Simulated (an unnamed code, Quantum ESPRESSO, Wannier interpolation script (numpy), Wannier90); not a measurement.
# SrTl: intrinsic spin Hall effect, part 2 of 2

Wanted: a Wannier model of SrTl with spin–orbit coupling and its spin Hall conductivity.

Quantum ESPRESSO and Wannier90; PBE, plane waves, spinors with spin–orbit coupling; Wannier interpolation.

So far. Step 2 (Self-consistent run): The run, held to time reversal, converged; its Fermi energy lies at 9.44 eV on this program's zero.

The database entry behind the starting cell is an old determination (1933), so it need not match the best structure at ambient conditions.

### 7. Check of the interpolation

Level of this step: PBE plane-wave DFT on spinors with spin-orbit coupling, PseudoDojo norm-conserving fully relativistic potentials; Wannier interpolation (Wannier90).

Before any sum the model is held against the path.

w.win

```
(the same file with)
geninterp = true
```

Launch:

```
OMP_NUM_THREADS=1 postw90.x w > geninterp.out
```

The log of the run:

```text
[excerpt: banners, tables of k-points and intermediate centres left out]
                                    SYSTEM
                                    ------
                              Lattice Vectors (Ang)
                    a_1     4.032000   0.000000   0.000000
                    a_2     0.000000   4.032000   0.000000
                    a_3     0.000000   0.000000   4.032000
                   Unit Cell Volume:      65.54832  (Ang^3)
                        Reciprocal-Space Vectors (Ang^-1)
                    b_1     1.558330   0.000000   0.000000
                    b_2     0.000000   1.558330   0.000000
                    b_3     0.000000   0.000000   1.558330
 *----------------------------------------------------------------------------*
 |   Site       Fractional Coordinate          Cartesian Coordinate (Ang)     |
 +----------------------------------------------------------------------------+
 | sr   1   0.00000   0.00000   0.00000   |    0.00000   0.00000   0.00000    |
 | tl   1   0.50000   0.50000   0.50000   |    2.01600   2.01600   2.01600    |
 *----------------------------------------------------------------------------*
 *-------------------------------- POSTW90 -----------------------------------*
 |  Number of Wannier Functions               :                26             |
 |  Number of electrons per state             :                 1             |
 |  Scissor shift applied to conduction bands :             0.000             |
 |  Number of valence bands                   :       not defined             |
 |  Fermi energy (eV)                         :             0.000             |
 |  Output verbosity (1=low, 5=high)          :                 1             |
 |  Timing Level (1=low, 5=high)              :                 1             |
[... cut ...]
 |  Global interpolation k-points defined     :                 F             |
 *----------------------------------------------------------------------------*
 *----------------------------------------------------------------------------*
 *------------------------Generic Band Interpolation--------------------------*
 |  Compute Properties at given k-points      :                 T             |
 |  Calculate band gradients                  :                 F             |
 |  Write data into a single file             :                 T             |
 *----------------------------------------------------------------------------*
 *---------------------------------- K-MESH ----------------------------------*
 +----------------------------------------------------------------------------+
 |                    Distance to Nearest-Neighbour Shells                    |
 |                    ------------------------------------                    |
 |          Shell             Distance (Ang^-1)          Multiplicity         |
 |          -----             -----------------          ------------         |
 +----------------------------------------------------------------------------+
 | The b-vectors are chosen automatically                                     |
 | The following shells are used:                       1                     |
 +----------------------------------------------------------------------------+
 |                        Shell   # Nearest-Neighbours                        |
 |                        -----   --------------------                        |
 |                          1               6                                 |
 +----------------------------------------------------------------------------+
 | Completeness relation is fully satisfied [Eq. (B1), PRB 56, 12847 (1997)]  |
 +----------------------------------------------------------------------------+
 |                  b_k Vectors (Ang^-1) and Weights (Ang^2)                  |
 |                  ----------------------------------------                  |
 |            No.         b_k(x)      b_k(y)      b_k(z)        w_b           |
 |            ---        --------------------------------     --------        |
 +----------------------------------------------------------------------------+
 |                           b_k Directions (Ang^-1)                          |
 |                           -----------------------                          |
 |            No.           x           y           z                         |
 |            ---        --------------------------------                     |
 +----------------------------------------------------------------------------+
 Reading restart information from file w.chk :
 written on   at 20:52:20 ... done
 *---------------------------------------------------------------------------*
 |                      Generic Band Interpolation routines                  |
 *---------------------------------------------------------------------------*
 |                                All done.                                  |
 *---------------------------------------------------------------------------*
 *===========================================================================*
 *===========================================================================*
 All done: postw90 exiting
```

Wannier model against the run's bands. Electronic bands along the path, in eV, zero at the Fermi level; # counts the bands kept:

```tsv
point	#3	#4	#5	#6	#7	#8	#9	#10
Γ	1.08	1.08	1.08	1.08	1.65	1.65	3.19	3.19
X	-3.17	-3.17	1.15	1.15	1.45	1.45	1.71	1.71
M	-1.33	-1.33	-0.74	-0.74	0.82	0.82	3.68	3.68
Γ	1.08	1.08	1.08	1.08	1.65	1.65	3.19	3.19
R	-2.15	-2.15	-1.36	-1.36	-1.36	-1.36	4.13	4.13
X	-3.17	-3.17	1.15	1.15	1.45	1.45	1.71	1.71
```

The same for DFT:

```tsv
point	#3	#4	#5	#6	#7	#8	#9	#10
Γ	1.08	1.08	1.08	1.08	1.65	1.65	3.19	3.19
X	-3.17	-3.17	1.15	1.15	1.45	1.45	1.71	1.71
M	-1.33	-1.33	-0.74	-0.74	0.82	0.82	3.55	3.55
Γ	1.08	1.08	1.08	1.08	1.65	1.65	3.19	3.19
R	-2.15	-2.15	-1.36	-1.36	-1.36	-1.36	4.13	4.13
X	-3.17	-3.17	1.15	1.15	1.45	1.45	1.71	1.71
```

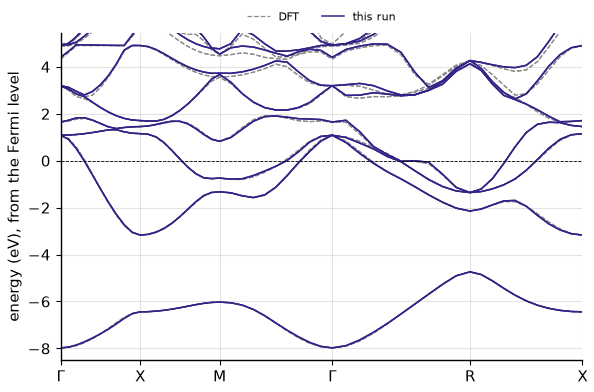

Electronic bands along the path; dashed: DFT.

Read from the output:

```yaml
miss_along_the_path_near_the_fermi_energy_r_m_s: 0.0288 eV
miss_along_the_path_near_the_fermi_energy_largest: 0.1017 eV
```

### 8. Sums over the zone

Now the model is summed over the zone. Several meshes show the convergence; the finer ones use the symmetry of the state to skip equivalent points.

A script takes Wannier90's subspace and gauge as they are, with no iterations of its own, and reads the exact spin matrices. Pairs of states closer than 0.02 eV are damped in the spin and orbital sums (the key broadening serves the optics alone). Meshes are rounded to multiples of the Wannier mesh, and the results are averaged over the point group, which imposes its zeros and equalities. 

berry.in

```
seed = w
model = wannier90
reduce_mesh = true
fermi_energy = 9.43766
temperature = 300
threads = 2
electrons = 5
meshes = 24 24 24  52 52 52  76 76 76
outer_window = 1.26 30.8
frozen_window = 1.26 12.44
broadening = 0.05
```

Launch:

```
python berry.py berry.in
```

The log of the run:

```text
Wannier interpolation of Berry-phase quantities

 bands 54, functions 26, k-points 64 (4 4 4), neighbours 6
 states in the outer window: 46 to 52; frozen: 8 to 12
 subspace: Omega_I = 42.0131 A^2 [...]; least singular value of the projections 2.54e-02; [...]; share on the trial orbitals 0.9303
 total spread 69.0303 A^2
   n      centre (A)                     spread (A^2)
   1    0.0000    0.0000    0.0000     3.3923
   2    0.0000    0.0000    0.0000     3.3923
   3    0.0000    0.0000    0.0000     3.9610
   4    0.0000    0.0000    0.0000     3.9610
   5    0.0000    0.0000    0.0000     3.9610
   6    0.0000    0.0000    0.0000     3.9610
[...]
sums are averaged over 96 operations of the point group (48 with time reversal)
 Fermi level of the model for 5 electrons at 300 K: 9.2686 eV (-169 meV from the typed one)
 model ready after 3 s

 anomalous Hall conductivity at the Fermi level (S/cm)
   mesh            T = 0: yz          zx          xy    |  T: yz          zx          xy       seconds   points summed
   24   24   24          0.0         0.0         0.0  |         0.0         0.0         0.0       9.7     13824
   52   52   52          0.0         0.0         0.0  |         0.0         0.0         0.0       4.0      5376
   76   76   76          0.0         0.0         0.0  |         0.0         0.0         0.0       9.6     14080
 mesh 24 24 24: spin Hall z:xy x:yz y:zx     156.5     156.5     156.5; orbital     598.6     598.6     598.6; Nernst   0.000   0.000   0.000
 mesh 52 52 52: spin Hall z:xy x:yz y:zx     146.4     146.4     146.4; orbital     594.9     594.9     594.9; Nernst   0.000   0.000   0.000
 mesh 76 76 76: spin Hall z:xy x:yz y:zx     147.3     147.3     147.3; orbital     595.9     595.9     595.9; Nernst   0.000   0.000   0.000
 largest part removed by the averaging on the shifted mesh 24 24 24 (noise of model and mesh): ahc 0, shc 2, ohc 8

 at the Fermi level, T = 300 K: states below 4.999, density of states 1.145 /eV a cell
[...]
plasma energies xx yy zz (eV):    4.844    4.844    4.844
[...]
spin Hall conductivity ((hbar/e) S/cm); rows current, columns field
   x         0.0        0.0        0.0
             0.0        0.0      147.3
             0.0     -147.3        0.0
   y         0.0        0.0     -147.3
             0.0        0.0        0.0
           147.3        0.0        0.0
   z         0.0      147.3        0.0
          -147.3        0.0        0.0
             0.0        0.0        0.0
 orbital (atom-centred) Hall conductivity ((hbar/e) S/cm); rows current, columns field
   x         0.0        0.0        0.0
             0.0        0.0      595.9
             0.0     -595.9        0.0
   y         0.0        0.0     -595.9
             0.0        0.0        0.0
           595.9        0.0        0.0
   z         0.0      595.9        0.0
          -595.9        0.0        0.0
             0.0        0.0        0.0
[...]
done after 26 s
```

Elapsed: 27 s, on 2 threads; peak memory 0.21 GiB; 51 s of CPU time.

Counting electrons on the dense mesh moves the Fermi energy by -169 meV from the typed one; the mesh and smearing of the self-consistent run and the miss of the model all enter. All sums of the script use the moved value.

The model follows the run's bands within 1.5 eV of the Fermi energy to 29 meV r.m.s. and 102 meV at worst, inside the 50 and 400 meV that were set as limits.

On the meshes from coarse to fine the spin Hall component z:xy at 300 K reads 156, 146 and 147 (hbar/e) S/cm. The last step changes it by under 1 %, so at the Fermi energy the sum has settled for this model.

T = 300 K, mesh [76, 76, 76]. Spin Hall conductivity, z:xy = x:yz = y:zx against shift of the Fermi energy, zero at the neutral filling:

```tsv
shift of the Fermi energy (eV)	spin Hall conductivity, z:xy = x:yz = y:zx ((hbar/e) S/cm)
-1.4	39.3
-1.2	-65.7
-1.0	-134
-0.8	-127
-0.6	2.00
-0.4	113
-0.2	147
0.0	147
0.2	227
0.4	263
0.6	153
0.8	28.2
1.0	-35.1
1.2	-42.0
1.4	9.80
```

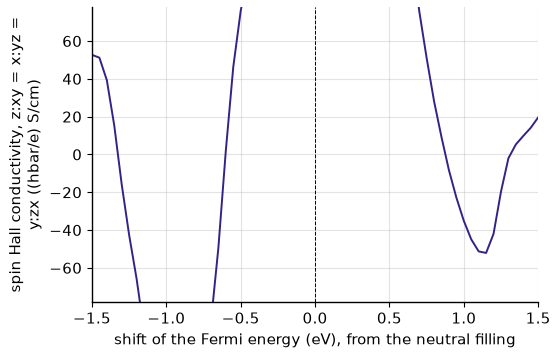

Spin Hall conductivity, z:xy = x:yz = y:zx against shift of the Fermi energy. Below 1 eV the curve runs off the scale.

### 9. Spin Hall conductivity by postw90

postw90 gives one component by its own formula, as a check of size and sign.

w.win

```
(the same file with)
berry = true
berry_task = shc
shc_method = qiao
berry_kmesh = 20 20 20
shc_alpha = 1
shc_beta = 2
shc_gamma = 3
kubo_adpt_smr = false
kubo_smr_fixed_en_width = 0.05
fermi_energy_min = 8.4377
fermi_energy_max = 10.4377
fermi_energy_step = 0.1
```

Launch:

```
OMP_NUM_THREADS=1 mpirun -n 2 postw90.x w > shc.out
```

The log of the run:

```text
[excerpt: banners, tables of k-points and intermediate centres left out]
                                    SYSTEM
                                    ------
                              Lattice Vectors (Ang)
                    a_1     4.032000   0.000000   0.000000
                    a_2     0.000000   4.032000   0.000000
                    a_3     0.000000   0.000000   4.032000
                   Unit Cell Volume:      65.54832  (Ang^3)
                        Reciprocal-Space Vectors (Ang^-1)
                    b_1     1.558330   0.000000   0.000000
                    b_2     0.000000   1.558330   0.000000
                    b_3     0.000000   0.000000   1.558330
 *----------------------------------------------------------------------------*
 |   Site       Fractional Coordinate          Cartesian Coordinate (Ang)     |
 +----------------------------------------------------------------------------+
 | sr   1   0.00000   0.00000   0.00000   |    0.00000   0.00000   0.00000    |
 | tl   1   0.50000   0.50000   0.50000   |    2.01600   2.01600   2.01600    |
 *----------------------------------------------------------------------------*
 *-------------------------------- POSTW90 -----------------------------------*
 |  Number of Wannier Functions               :                26             |
 |  Number of electrons per state             :                 1             |
 |  Scissor shift applied to conduction bands :             0.000             |
 |  Number of valence bands                   :       not defined             |
 |  Fermi energy     :      21 steps from    8.438 to   10.438 eV             |
 |  Output verbosity (1=low, 5=high)          :                 1             |
 |  Timing Level (1=low, 5=high)              :                 1             |
[... cut ...]
 +----------------------------------------------------------------------------+
 | Completeness relation is fully satisfied [Eq. (B1), PRB 56, 12847 (1997)]  |
 +----------------------------------------------------------------------------+
 |                  b_k Vectors (Ang^-1) and Weights (Ang^2)                  |
 |                  ----------------------------------------                  |
 |            No.         b_k(x)      b_k(y)      b_k(z)        w_b           |
 |            ---        --------------------------------     --------        |
 +----------------------------------------------------------------------------+
 |                           b_k Directions (Ang^-1)                          |
 |                           -----------------------                          |
 |            No.           x           y           z                         |
 |            ---        --------------------------------                     |
 +----------------------------------------------------------------------------+
 Reading restart information from file w.chk :
 written on   at 20:52:20 ... done
 Reading overlaps from w.mmn in get_AA_R
 Reading spin matrices from w.spn in get_SS_R : Created
 Reading spin matrices from w.spn in get_SHC_R : Created
 Reading overlaps from w.mmn in get_SHC_R
 Properties calculated in module  b e r r y
   * Spin Hall Conductivity
     Qiao's SHC (Phys.Rev.B 98.214402)
     Fermi energy scan
 Calculation started
   k-points       wall      diff
 Interpolation grid: 20 20 20
 Using fixed smearing
       fixed smearing width    0.050 eV
 Output data files related to Spin Hall conductivity:
   * w-shc-fermiscan.dat
 All done: postw90 exiting
```

T = 0 K, mesh [20, 20, 20]. Spin Hall conductivity, z:xy against shift of the Fermi energy, zero at the Fermi energy typed for the model:

```tsv
shift of the Fermi energy (eV)	spin Hall conductivity, z:xy ((hbar/e) S/cm)
-1.000	-149
-0.900	-110
-0.800	-52
-0.700	36.5
-0.600	90.4
-0.500	120
-0.400	134
-0.300	143
-0.200	113
-0.100	128
0.000	214
0.100	196
0.200	665
0.300	212
0.400	145
0.500	82.3
0.600	-205
0.700	7.1
0.800	-37.1
0.900	-81.3
1.000	-83.4
```

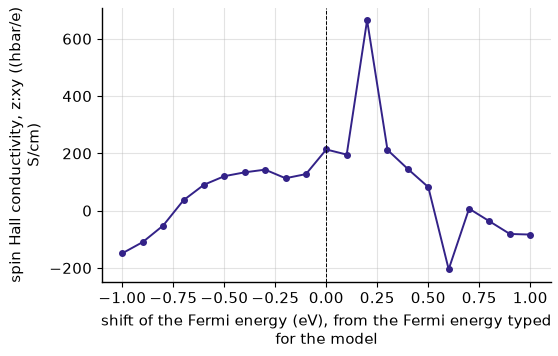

Spin Hall conductivity, z:xy against shift of the Fermi energy.

The scan is centred on the Fermi energy typed for the model. At zero temperature and on this coarse mesh it is a rough check: at zero shift it gives 214, and the dense sum at 300 K gave 147 for this component, at a Fermi energy moved by -169 meV. The two also damp close pairs of states differently (0.05 and 0.02 eV), which matters where spin–orbit splittings are that small.

### 10. Size in conductance quanta

The volume an atom is 32.77 Å³, and its cube root, d = 3.20 Å, serves as a length scale. One conductance quantum over that length gives (e²/h)/d = 3.874×10⁻⁵ S / 3.20×10⁻⁸ cm = 1211 S/cm. The computed 147 (ħ/e) × S/cm is 0.12 of that. For a sample with a resistivity of 50 μΩ cm (σ = 2×10⁴ S/cm, a value assumed for the example) the spin Hall angle, θ = (2e/ħ) σ_s/σ, would be 2 × 147/20000 = 1.5 %; authors who leave out the factor 2 quote half of that.

### 11. Results

```json
{
  "spin Hall conductivity z:xy (spin:current,field) at 300 K": "147 (hbar/e) S/cm",
  "Wannier functions": "26, miss along the path 29 meV r.m.s. near the Fermi energy"
}
```

The spin Hall conductivity z:xy is 147 (hbar/e) S/cm. Within ±1.0 eV this spin Hall component is largest in size, about 270, with the Fermi energy shifted by 0.35 eV, and it changes sign in that range; away from zero shift the mesh wasn't checked. Only the intrinsic part is computed; wherever there are carriers, scattering adds side-jump and skew parts of either sign.

[Logs and program files are shortened in this print: banners, set-up blocks, solver, clock and traceback lines can be left out without a mark of their own.]

[Logs are printed without paths, hosts, clocks, repeated set-up lines and the standing remarks that a program may print on its own settings, such as how far it seeks lower states.]

[Hosts, paths, dates, database ids (printed as entryN), source tags and the programs' standing remarks are cut or masked in the printed files.]

[Where a cell is said to come from a database of computed structures, the database is the Materials Project.]

[Lattice constants of own cells that a recipe calls measured were typed without a cited source.]

[This study's Quantum ESPRESSO runs used version 7.5.]
